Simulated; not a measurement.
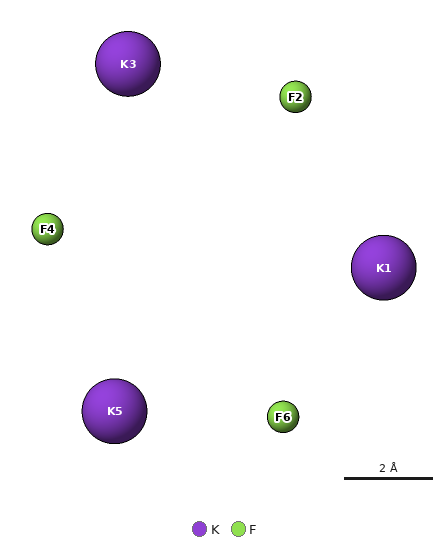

Fig. 1: The structure as given in the input (ball-and-stick view, seen at a tilt; atoms are numbered from 1 in the order of the input).

**K3F3 (charge −1): single-point calculation**

K3F3 ((KF)3 ring), charge −1, multiplicity 2, computed with UKS PBE0-DH/def2-mTZVP.

Some settings of this run were made unusual or wrong on purpose. The geometry comes from this level: r2SCAN-D4/def2-SVP. Figures and captions count atoms from 1; the log counts them from 0 in places.

The program's output:
```
Functional definition: PBE0-DH
  name "PBE0-DH"
  cite "Brémond & Adamo, J. Chem. Phys. 135, 024106 (2011) doi:10.1063/1.3604569"
  cite "Perdew, Burke & Ernzerhof, Phys. Rev. Lett. 77, 3865 (1996) doi:10.1103/PhysRevLett.77.3865"
  parameter a = 1/2
  parameter c = 1/8
  exchange = (1 - a)*pbe_x + a*exact_x
  correlation = (1 - c)*pbe_c + c*(mp2_os + mp2_ss)
these checks for a lower state are left out or cut short: starts
1110 factors; integrals over basis functions are off by at most 3.9e-4 eV
mean field evaluation 1: about -57095.7357 eV, gradient 2.5e1 eV
mean field evaluation 2: about -57095.7450 eV, gradient 2.5e1 eV
mean field evaluation 4: about -57098.4808 eV, gradient 1.0e0 eV
mean field evaluation 8: about -57098.5171 eV, gradient 1.2e-1 eV
mean field evaluation 16: about -57098.5176 eV, gradient 5.8e-4 eV
mean field -57098.51756846 eV, -2098.3318178758 hartree, gradient 3.8e-6 eV, S^2 0.751723; 0 other end points of the search recorded, 0 dependent functions left out
18 core orbitals not correlated: weight in the atoms' cores, before any rotation towards them, 1.000 or more for the frozen orbitals, at most 0.000 for the correlated occupied ones
reference -57098.51762053 eV, -2098.3318197890 hartree; 25, 24 occupied and 68, 69 virtual orbitals, 1110 factors
second order -24.70790772 eV of doubles, -0.00000000 eV of singles
the calculation of the forces begins
Total energy: -57101.60610899 eV, -2098.4453196467 hartree
Atom 0 at    -3.208993    -2.217136     2.443681 Å, force     0.412153     0.284736    -0.313837 eV/Å
Atom 1 at    -1.192363    -3.910823    -1.121351 Å, force     0.078737     0.257971     0.073949 eV/Å
Atom 2 at     1.914757    -2.028735    -3.660690 Å, force    -0.245999     0.260623     0.470185 eV/Å
Atom 3 at     2.955817     2.042359    -2.251090 Å, force    -0.195003    -0.134765     0.148526 eV/Å
Atom 4 at     1.294109     4.245810     1.217087 Å, force    -0.166197    -0.545396    -0.156302 eV/Å
Atom 5 at    -1.763327     1.868525     3.372364 Å, force     0.116309    -0.123169    -0.222520 eV/Å
Dipole moment:     0.000351     0.000232    -0.000320 e Å
Checks for a lower state left out: starts
```

The run was set up as follows.

Input:
```yaml
crystal:
  periodic: [false, false, false]
  atoms:
    - {symbol: K, position_ang: [-3.208993, -2.217136, 2.443681]}
    - {symbol: F, position_ang: [-1.192363, -3.910823, -1.121351]}
    - {symbol: K, position_ang: [1.914757, -2.028735, -3.660690]}
    - {symbol: F, position_ang: [2.955817, 2.042359, -2.251090]}
    - {symbol: K, position_ang: [1.294109, 4.245810, 1.217087]}
    - {symbol: F, position_ang: [-1.763327, 1.868525, 3.372364]}
basis:
  gaussian: {orbitals: def2-mTZVP}
total_charge: -1
magnetization: {spin_polarized: true, initial_magnetization: 1}
hamiltonian: {xc: {name: PBE0-DH}}
scf: {omitted_lower_state_checks: [starts]}
output: {forces: true}
```

Command:
```bash
dft run in.yaml --threads 4 --pin off --events-out ev --progress --plain --max-ram 3916MiB
```

Outcome:

| quantity | value |
| --- | --- |
| outcome | converged |
| total energy | −57101.6061 eV |
| mean-field energy | −57098.5176 eV |
| ⟨S²⟩ | 0.752 |
| SCF solution under orbital rotations | stable |
| largest force (length of the vector) | 0.591 eV/Å |
| hardware | 4 threads of Arm Neoverse V1, 23 GiB of memory available, shared host |
| wall time | 12 s (CPU time 43 s) |
| peak memory | 0.44 GiB |

The input was spoiled on purpose: the coordinates are scaled as if typed in the wrong unit. The program still converged, but the numbers can't be taken as results for the intended system.
